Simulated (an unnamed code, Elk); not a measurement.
**Optical response of a layer of TiI2 (model structure)**

A sheet has no bulk dielectric constant, so the results for TiI2 (model structure) are given per area. The cell was made here by substitution or stacking, whether or not such a phase is known. The cell is first relaxed with the unnamed code.

Method: DFT, PBE, all-electron APW+lo, Dirac cores, scalar-relativistic bands, independent-particle optical response without local fields, in Elk 11.2.3 (patched build).

## (1) Set-up

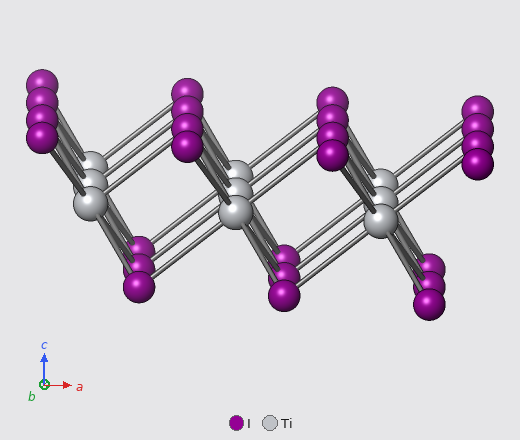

The starting structure, seen nearly edge on (iodine purple, titanium light grey). 3×3×1 cells are drawn. Bonds to atoms that aren't drawn are left out. Some periodic images of atoms are drawn too.

The cell holds 3 atoms: 2 I and 1 Ti. Its edges and angles: a = 3.939 Å, b = 3.939 Å, c = 30.847 Å, α = 90.0°, β = 90.0°, γ = 120.0°. All Br replaced by I in a single layer of TiBr2. Vacuum lies along c. The height across the vacuum is the one that the program set for its solve, not the one typed.

## (2) Relaxation

The structure was built or cut out here, so it is relaxed before any spectrum is computed.

This step: DFT, PBE, plane-wave PAW, default files, scalar-relativistic, relaxation (unnamed code).

Input file input.yaml:

```yaml
crystal:
  lattice:
    - [3.9392795002, 0.0, 0.0]
    - [-1.9696397501, 3.4115161198, 0.0]
    - [0.0, 0.0, 19.246]
  atoms:
    - { symbol: I, position: [0.0, 0.0, 0.59153936] }
    - { symbol: I, position: [0.6666666667, 0.3333333333, 0.40846064] }
    - { symbol: Ti, position: [0.3333333333, 0.6666666667, 0.5] }
  periodic: [true, true, false]
kpoints:
  mp_grid: { grid: [7, 7, 1] }
scf:
  occupations: { method: fermi_dirac, width: 0.05 }
hamiltonian:
  xc: pbe
output:
  forces: true
  stress: true
relax:
  f_tol: 0.02
  max_steps: 50
  cell: {}
```

The run is started by

```sh
> dft run input.yaml --threads 4 --pin off --max-ram 8192MiB --backend cpu --events-out ev --progress --plain --runs-dir out
```

Numbers of over 12 decimals in the logs are rounded to 6 here.

The program printed:

```text
Warning: crystal.periodic: the lattice vector that does not repeat stood 0.000° off the slab's normal, 19.246 Å along it as the deck builds it. The run solves the slab on a vector along the normal, 30.847 Å long, with every atom where it was (on the deck's vector they left 15.72 Å outside them, and the widest stretch free of ions among them is 1.76 Å). A fractional position that the run reports is one of the run's ce [...]
crystal.periodic: the lattice vector that does not repeat stood 0.000° off the slab's normal, 19.246 Å along it as the deck builds it. The run solves the slab on a vector along the normal, 30.847 Å long, with every atom where it was (on the deck's vector they left 15.72 Å outside them, and the widest stretch free of ions among them is 1.76 Å). A fractional position that the run reports is one of the run's cell, which [...]
Engine: dft, aarch64-unknown-linux-gnu
Pseudopotentials: kind: paw
Pseudopotential: I, paw, valence charge 17, recommended cutoff 420 eV (normal), I.paw
Pseudopotential: Ti, paw, valence charge 12, recommended cutoff 420 eV (normal), Ti.paw
Functional definition: PBE
  parameter kappa = 0.804
  parameter beta = 0.066725
  exchange = pbe_x(kappa = kappa, mu = beta*pi^2/3)
  correlation = pbe_c(beta = beta)
Crystal: 3 atoms, lattice volume = 414.551 Å³
Basis set: ecut = 420 eV, 8203 PW (Γ), exchange–correlation on 54×54×432 points (8 copies of the dense FFT grid, shifted against one another)
Bands: 28, of which v1, the nominal top of the filled ones, is band 23 counted from 1 (22 counted from 0)
Symmetry: 12 space group operations
Space group: P-3m1 (ITA 164), of the structure as read, at distance tolerance 7.5e-5 Å
k-points: 8 of 49
Non-local potential: I, projectors of the file, l = 0: 2, l = 1: 2, l = 2: 2, l = 3: 2
Non-local potential: Ti, projectors of the file, l = 0: 3, l = 1: 2, l = 2: 3, l = 3: 1
PAW form: soft (Blöchl's): semilocal exchange-correlation on the pseudo side does not see the compensation charge
PAW one-centre angular grid: I, 590 points (default); XC on 64 Gauss nodes
PAW one-centre angular grid: Ti, 590 points (default); XC on 64 Gauss nodes
Initial density: superposition of atomic densities (neutral atoms: chi_scale 0, normalization atom), corrected by the library's trained network
Initial wavefunctions: pseudopotential atomic-orbital guess
Functional: x = pbe(κ = 0.804, μ = 0.219515), c = pbe(β = 0.066725)
SCF iter   1: F=—  HF=-17527.300267 eV  |F-HF|=—  |Δ(HF+E_count)|=         —  Δρ=1.53e-3  dr2=4.10e-2  ethr=1.77e-3  ⟨swp⟩=14.2  Hψ=1494  notcnv=0
preconditioner: auto → LDOS  [metal: Δε(μ)=0.117 eV  Ē_g=7.353 eV  σ=0.050 eV  W_gap=0.47  n_scr=48 (ndim 8)  ℏωp=7.7 eV  f_vac=0.756  D(μ)=2.64/eV (n_scr^D=10)  β→1.0]
SCF iter   2: F=—  HF=-17527.297057 eV  |F-HF|=—  |Δ(HF+E_count)|=   3.21e-3  Δρ=1.31e-3  dr2=2.16e-2  ethr=8.91e-5  ⟨swp⟩=5.1  Hψ=647  notcnv=0
SCF iter   3: F=—  HF=-17527.292402 eV  |F-HF|=—  |Δ(HF+E_count)|=   4.65e-3  Δρ=4.25e-4  dr2=1.50e-3  ethr=4.69e-5  ⟨swp⟩=3.0  Hψ=486  notcnv=0
SCF iter   4: F=—  HF=-17527.292109 eV  |F-HF|=—  |Δ(HF+E_count)|=   2.93e-4  Δρ=9.08e-5  dr2=4.32e-5  ethr=3.26e-6  ⟨swp⟩=3.5  Hψ=533  notcnv=0
SCF iter   5: F=—  HF=-17527.292203 eV  |F-HF|=—  |Δ(HF+E_count)|=   9.40e-5  Δρ=3.33e-5  dr2=6.21e-6  ethr=9.39e-8  ⟨swp⟩=2.9  Hψ=334  notcnv=0
SCF iter   6: F=—  HF=-17527.292207 eV  |F-HF|=—  |Δ(HF+E_count)|=   3.97e-6  Δρ=1.15e-5  dr2=3.94e-7  ethr=1.35e-8  ⟨swp⟩=2.8  Hψ=334  notcnv=0
SCF iter   7: F=-17527.292207 eV  HF=-17527.292207 eV  |F-HF|=5.46e-8  |Δ(HF+E_count)|=   2.51e-7  Δρ=3.03e-6  dr2=2.14e-8  ethr=2.17e-10  ⟨swp⟩=7.5  Hψ=1032  notcnv=0
SCF 1 converged in 7 iterations: F = -17527.292207 eV  dr2 = 2.14e-8
  greatest PAW one-centre occupation: 0.999 electrons in one spin orbital (limit 2), on the I atom at site 1 (counted from 0), in its partial waves of l = 2
relax step   1: F+E_penalty+E_count = -17527.29220726 eV  Δ(F+E_penalty+E_count) = +0.000e0 eV  max|allowed force component| = 2.176e-1 eV/Å  Δτ_max = 0.0000 Å  P = -1.401 N/m  Ω = 414.551 Å³  fix = [c, alpha, beta]  reactions: c +0.000 N/m  (7 SCF iters, dr2 threshold 1.00e-7 eV, accepted)
Crystal: 3 atoms, lattice volume = 405.671 Å³
Basis set: ecut = 420 eV, 8035 PW (Γ), exchange–correlation on 54×54×432 points (8 copies of the dense FFT grid, shifted against one another)
Initial density: handed on by an earlier stage of this run
Initial wavefunctions: those handed on with the density
iter 1 solved again at ethr=8.59e-5 eV; its pass at ethr=3.10e-3 eV (dr2=3.95e-2 eV) is discarded
SCF iter   1: F=—  HF=-17527.316682 eV  |F-HF|=—  |Δ(HF+E_count)|=         —  Δρ=1.86e-3  dr2=4.00e-2  ethr=8.59e-5  ⟨swp⟩=2.1  Hψ=1578  notcnv=0
preconditioner: auto → LDOS  [metal: Δε(μ)=0.108 eV  Ē_g=7.496 eV  σ=0.050 eV  W_gap=0.43  n_scr=36 (ndim 8)  ℏωp=7.8 eV  f_vac=0.760  D(μ)=2.45/eV (n_scr^D=10)  β→1.0]
SCF iter   2: F=—  HF=-17527.312589 eV  |F-HF|=—  |Δ(HF+E_count)|=   4.09e-3  Δρ=1.09e-3  dr2=9.30e-3  ethr=8.59e-5  ⟨swp⟩=3.2  Hψ=398  notcnv=0
SCF iter   3: F=—  HF=-17527.310992 eV  |F-HF|=—  |Δ(HF+E_count)|=   1.60e-3  Δρ=4.28e-4  dr2=1.87e-3  ethr=2.02e-5  ⟨swp⟩=3.0  Hψ=519  notcnv=0
SCF iter   4: F=—  HF=-17527.310704 eV  |F-HF|=—  |Δ(HF+E_count)|=   2.88e-4  Δρ=1.36e-4  dr2=1.46e-4  ethr=4.06e-6  ⟨swp⟩=3.8  Hψ=494  notcnv=0
SCF iter   5: F=—  HF=-17527.310789 eV  |F-HF|=—  |Δ(HF+E_count)|=   8.47e-5  Δρ=5.73e-5  dr2=1.16e-5  ethr=3.18e-7  ⟨swp⟩=2.6  Hψ=271  notcnv=0
SCF iter   6: F=—  HF=-17527.310793 eV  |F-HF|=—  |Δ(HF+E_count)|=   4.46e-6  Δρ=1.13e-5  dr2=3.85e-7  ethr=2.52e-8  ⟨swp⟩=3.0  Hψ=361  notcnv=0
SCF iter   7: F=-17527.310794 eV  HF=-17527.310794 eV  |F-HF|=7.96e-8  |Δ(HF+E_count)|=   5.80e-7  Δρ=3.04e-6  dr2=2.18e-8  ethr=6.52e-10  ⟨swp⟩=7.0  Hψ=943  notcnv=0
SCF 2 converged in 7 iterations: F = -17527.310794 eV  dr2 = 2.18e-8
relax step   2: F+E_penalty+E_count = -17527.31079398 eV  Δ(F+E_penalty+E_count) = -1.859e-2 eV  max|allowed force component| = 1.532e-1 eV/Å  Δτ_max = 0.0428 Å  P = -0.245 N/m  Ω = 405.671 Å³  energy of the carried Pulay correction = +2.112e-4 eV  fix = [c, alpha, beta]  reactions: c -0.000 N/m  (7 SCF iters, dr2 threshold 3.00e-7 eV, accepted)
Crystal: 3 atoms, lattice volume = 398.818 Å³
Basis set: ecut = 420 eV, 7879 PW (Γ), exchange–correlation on 54×54×432 points (8 copies of the dense FFT grid, shifted against one another)
iter 1 solved again at ethr=2.64e-6 eV; its pass at ethr=3.10e-3 eV (dr2=1.21e-3 eV) is discarded
SCF iter   1: F=—  HF=-17527.319951 eV  |F-HF|=—  |Δ(HF+E_count)|=         —  Δρ=8.71e-4  dr2=1.34e-3  ethr=2.64e-6  ⟨swp⟩=3.1  Hψ=1778  notcnv=0
preconditioner: auto → LDOS  [insulator: Δε(μ)=0.154 eV  Ē_g=7.563 eV  σ=0.050 eV  W_gap=0.53  n_scr=36 (ndim 8)  ℏωp=7.9 eV  f_vac=0.757  D(μ)=2.21/eV (n_scr^D=8)  ε∞_Penn≈2.1  β→1.0]
SCF iter   2: F=—  HF=-17527.319921 eV  |F-HF|=—  |Δ(HF+E_count)|=   3.06e-5  Δρ=1.47e-4  dr2=2.45e-4  ethr=2.64e-6  ⟨swp⟩=2.5  Hψ=333  notcnv=0
SCF iter   3: F=—  HF=-17527.320023 eV  |F-HF|=—  |Δ(HF+E_count)|=   1.03e-4  Δρ=1.31e-4  dr2=1.55e-4  ethr=5.33e-7  ⟨swp⟩=3.0  Hψ=454  notcnv=0
SCF iter   4: F=—  HF=-17527.319986 eV  |F-HF|=—  |Δ(HF+E_count)|=   3.70e-5  Δρ=3.28e-5  dr2=6.04e-6  ethr=3.37e-7  ⟨swp⟩=3.0  Hψ=443  notcnv=0
SCF iter   5: F=—  HF=-17527.319989 eV  |F-HF|=—  |Δ(HF+E_count)|=   2.51e-6  Δρ=1.12e-5  dr2=5.96e-7  ethr=1.31e-8  ⟨swp⟩=3.1  Hψ=490  notcnv=0
SCF iter   6: F=-17527.319989 eV  HF=-17527.319989 eV  |F-HF|=5.49e-8  |Δ(HF+E_count)|=   5.82e-7  Δρ=2.29e-6  dr2=1.96e-8  ethr=6.52e-10  ⟨swp⟩=7.2  Hψ=930  notcnv=0
SCF 3 converged in 6 iterations: F = -17527.319989 eV  dr2 = 1.96e-8
relax step   3: F+E_penalty+E_count = -17527.31998938 eV  Δ(F+E_penalty+E_count) = -9.195e-3 eV  max|allowed force component| = 3.026e-2 eV/Å  Δτ_max = 0.0338 Å  P = -0.160 N/m  Ω = 398.818 Å³  energy of the carried Pulay correction = +3.773e-4 eV  fix = [c, alpha, beta]  reactions: c -0.000 N/m  (6 SCF iters, dr2 threshold 3.00e-7 eV, accepted)
[...]
relax step   4: F+E_penalty+E_count = -17527.32112535 eV  Δ(F+E_penalty+E_count) = -1.136e-3 eV  max|allowed force component| = 1.306e-4 eV/Å  Δτ_max = 0.0119 Å  P = -0.043 N/m  Ω = 395.476 Å³  energy of the carried Pulay correction = +4.594e-4 eV  fix = [c, alpha, beta]  reactions: c -0.000 N/m  (6 SCF iters, dr2 threshold 5.72e-8 eV, accepted)
Initial wavefunctions: pseudopotential atomic-orbital guess (no wavefunctions were taken with the density)
iter 1 solved again at ethr=2.10e-7 eV; its pass at ethr=3.10e-3 eV (dr2=9.67e-5 eV) is discarded
SCF iter   1: F=—  HF=-17527.320536 eV  |F-HF|=—  |Δ(HF+E_count)|=         —  Δρ=1.91e-5  dr2=2.31e-7  ethr=2.10e-7  ⟨swp⟩=6.0  Hψ=2384  notcnv=0
preconditioner: auto → LDOS  [insulator: Δε(μ)=0.147 eV  Ē_g=7.552 eV  σ=0.050 eV  W_gap=0.52  n_scr=36 (ndim 8)  ℏωp=7.9 eV  f_vac=0.756  D(μ)=2.18/eV (n_scr^D=8)  ε∞_Penn≈2.1  β→1.0]
SCF iter   2: F=—  HF=-17527.320613 eV  |F-HF|=—  |Δ(HF+E_count)|=   7.66e-5  Δρ=6.89e-6  dr2=1.45e-7  ethr=5.02e-10  ⟨swp⟩=4.1  Hψ=556  notcnv=0
SCF iter   3: F=—  HF=-17527.320613 eV  |F-HF|=—  |Δ(HF+E_count)|=   8.43e-8  Δρ=2.10e-6  dr2=9.44e-9  ethr=3.16e-10  ⟨swp⟩=2.9  Hψ=425  notcnv=0
SCF iter   4: F=—  HF=-17527.320613 eV  |F-HF|=—  |Δ(HF+E_count)|=   2.62e-8  Δρ=6.49e-7  dr2=1.93e-9  ethr=2.05e-11  ⟨swp⟩=3.0  Hψ=511  notcnv=0
SCF iter   5: F=—  HF=-17527.320613 eV  |F-HF|=—  |Δ(HF+E_count)|=   8.53e-9  Δρ=2.93e-7  dr2=3.45e-10  ethr=4.20e-12  ⟨swp⟩=3.4  Hψ=480  notcnv=0
SCF iter   6: F=—  HF=-17527.320613 eV  |F-HF|=—  |Δ(HF+E_count)|=   1.43e-9  Δρ=9.01e-8  dr2=4.92e-11  ethr=1.00e-12  ⟨swp⟩=3.9  Hψ=486  notcnv=0
SCF iter   7: F=-17527.320613 eV  HF=-17527.320613 eV  |F-HF|=4.73e-11  |Δ(HF+E_count)|=   1.04e-9  Δρ=2.41e-8  dr2=2.32e-12  ethr=1.00e-12  ⟨swp⟩=9.0  Hψ=1285  notcnv=0
SCF 5 converged in 7 iterations: F = -17527.320613 eV  dr2 = 2.32e-12
relax step   5: F+E_penalty+E_count = -17527.32061279 eV  Δ(F+E_penalty+E_count) = +5.126e-4 eV  max|allowed force component| = 2.337e-4 eV/Å  Δτ_max = 0.0000 Å  P = -0.041 N/m  Ω = 395.476 Å³  fix = [c, alpha, beta]  reactions: c -0.000 N/m  stress off target by 4.07e-2 N/m on what of the cell is left free  SCF on the basis re-selected at this cell (its energy is not comparable with the rows above)  (7 SCF iters)
basis re-selected at this cell: Δ(F+E_penalty+E_count) = +5.126e-4 eV, ΔP = +0.003 N/m vs the last step (what re-selecting the basis moved, of the pressure what is left beyond the Pulay correction that the steps carried, after the strain that the cell walked since its last selection, with what the two solves' SCF thresholds leave and, on support functions, any second-order correction that the steps lacked; it is no m [...]
SCF converged after 7 iterations
Free energy (F): -17527.320613 eV
Harris-Foulkes:  -17527.320613 eV  (|F-HF|=4.73e-11)
Internal energy: -17527.301399 eV  (E = F + TS)
E sigma→0 (E₀):  -17527.311006 eV
Entropy (-TS):   -0.019214 eV (-6.405 meV/atom)
Fermi energy:    -3.523264 eV
--- Per-component energies (eV) ---
  E_band       = -1521.042581
  E_kinetic    = 649.904602
  E_local      = -92233.657692  (includes V_loc(G=0)·N_el)
  E_nonlocal   = -170.349354
  E_hartree    = 45808.818938
  E_xc         = -352.953019
  E_vxc        = -378.399756  (∫ρ·V_xc dr)
  E_paw        = -10681.668399  (= ΣΔE_a)
  E_vpaw       = -1006.178376  (= ΣTr[D̂ρ^β])
  E_aug_tail   = 0.000108  (compensation charges beyond the density's cutoff)
  E_ewald      = 39452.603418
  E_smearing   = -0.019214  (= −TS)
  E_closure    = 0.000000  (closes the sum)
  Σ components = -17527.320613   (vs F -17527.320613, Δ=0.00e0)
--- Forces (eV/Å), atoms counted from 1 ---
  atom   1  I      0.00000000     0.00000000     0.00023370
  atom   2  I     -0.00000000    -0.00000000    -0.00023370
  atom   3  Ti    -0.00000000     0.00000000     0.00000000
  max |Σ_I F_I| component: 4.21e-30 eV/Å
--- 2D stress c σ (N/m, compression-positive) ---
       -0.040750      -0.000000       0.000000
        0.000000      -0.040750      -0.000000
        0.000000      -0.000000      -0.000000
  P = ½ c Tr σ = -0.0407 N/m
--- Relaxed structure (4 steps of the walk, 4 accepted, 1 SCFs on fresh bases) ---
  F+E_penalty+E_count = -17527.32061279 eV   max|allowed force component| = 2.337e-4 eV/Å   (the final SCF, on the basis selected at the relaxed cell)
  cell:  # Å, volume = 395.4761 Å³
    - [3.847582, 0.0, 0]
    - [-1.923791, 3.332104, 0]
    - [0, 0, 30.84706609024]
  atoms:
    - { symbol: I, position: [0, 0, 0.369164] }
    - { symbol: I, position: [0.666667, 0.333333, 0.254753] }
    - { symbol: Ti, position: [0.333333, 0.666667, 0.311958] }
```

Elapsed: 9.9 s, on 4 threads of Arm Neoverse V2, shared host; peak memory 0.81 GiB; 25 s of CPU time.

With the open boundary the program solves in a cell lengthened to 30.8 Å along the normal; volumes below are of that cell.

Step by step:

| step | energy less that of the first step (eV) | largest force component (eV/Å) | volume (Å³) |
| --- | --- | --- | --- |
| 1 | 0.0000 | 0.2176 | 414.55 |
| 2 | -0.0186 | 0.1532 | 405.67 |
| 3 | -0.0278 | 0.0303 | 398.82 |
| 4 | -0.0289 | 0.0001 | 395.48 |
| 5* | -0.0284 | 0.0002 | 395.48 |

Relaxation steps marked * repeat the geometry before them on a plane-wave basis chosen anew for their cell, so energy and pressure can jump there.

Forces are held to the 12 operations that the run works with; a distortion that breaks them can't arise in this run.

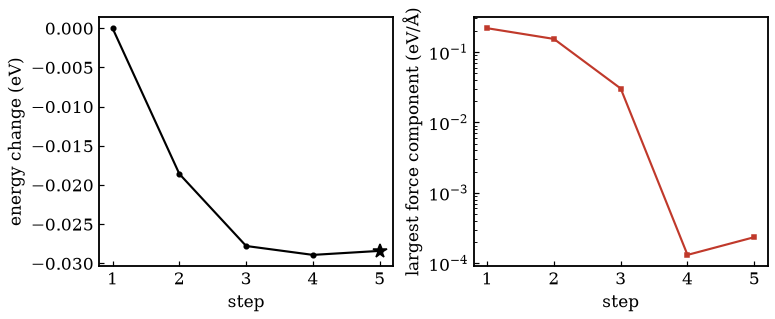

Energy and largest force along the relaxation. Stars mark steps on a basis chosen anew.

| cell as run | before | after | change |
| --- | --- | --- | --- |
| a (Å) | 3.939 | 3.848 | -2.3 % |
| b (Å) | 3.939 | 3.848 | -2.3 % |

The relaxed structure:

```cif
data_structure
_symmetry_space_group_name_H-M 'P 1'
_symmetry_Int_Tables_number 1
_cell_length_a 3.8476
_cell_length_b 3.8476
_cell_length_c 30.8471
_cell_angle_alpha 90.000
_cell_angle_beta 90.000
_cell_angle_gamma 120.000
_cell_volume 395.48
loop_
_atom_site_label
_atom_site_type_symbol
_atom_site_fract_x
_atom_site_fract_y
_atom_site_fract_z
_atom_site_occupancy
I1 I 0.00000 0.00000 0.36916 1
I2 I 0.66667 0.33333 0.25475 1
Ti3 Ti 0.33333 0.66667 0.31196 1
```

The relaxation ends with a largest force component of 2.3e-4 eV/Å.

(Part 1 of 2 ends here.)

[Machine, clock and banner lines and Python warnings are left out of the logs.]

[Logs are printed without paths, hosts, clocks, repeated set-up lines and the standing remarks that a program may print on its own settings, such as how far it seeks lower states.]

[Hosts, paths, dates, database ids (printed as entryN), source tags and the programs' standing remarks are cut or masked in the printed files.]
